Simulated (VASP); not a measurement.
# Heat capacity of Ni₃Pb₂Se₂ from its phonons

Ni₃Pb₂Se₂ in the trigonal space group R3̄m, a = 5.558 Å and c = 14.228 Å. The phonons behind the curve were computed with PBEsol in VASP by finite displacements in a supercell (a plane-wave cutoff of 350 eV and 4 × 4 × 4 k-points in the supercell).

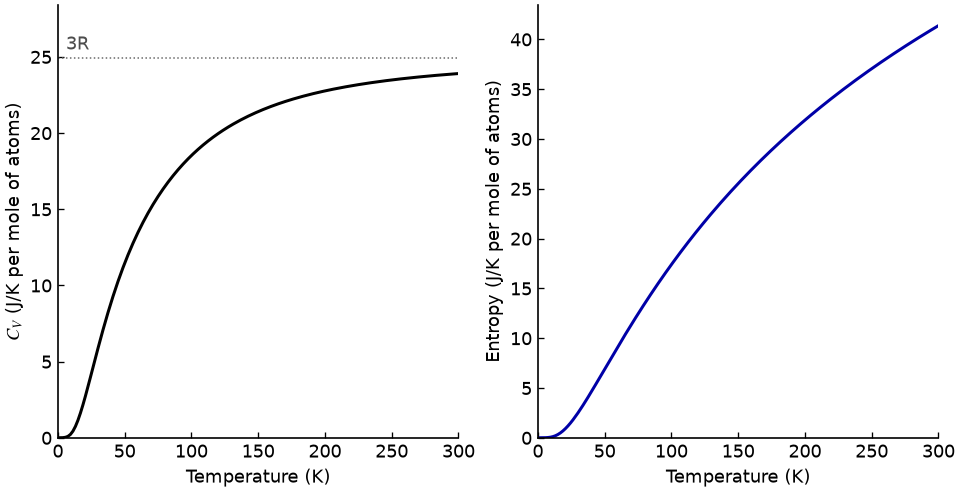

At 300 K the heat capacity is 23.9 J/K per mole of atoms, 96 % of the classical 3R = 24.9. It passes half of the classical value at 55 K. The highest phonon frequency is 323 cm⁻¹, which corresponds to 465 K: far below that temperature the stiffest modes are hardly excited. The vibrational entropy at 300 K is 41.4 J/K per mole of atoms. The calculation is harmonic and at constant volume, so a measured heat capacity at constant pressure lies somewhat higher at high temperature.

The run is spin-polarised.

Measured cost: 1.8 h on 4 MPI ranks of AMD EPYC 9R14 (Zen 4), shared host (VASP, finite displacements, PBEsol, spin-polarised, Ni3Pb2Se2, 28 atoms, k-mesh 4×4×4, cutoff 350 eV).
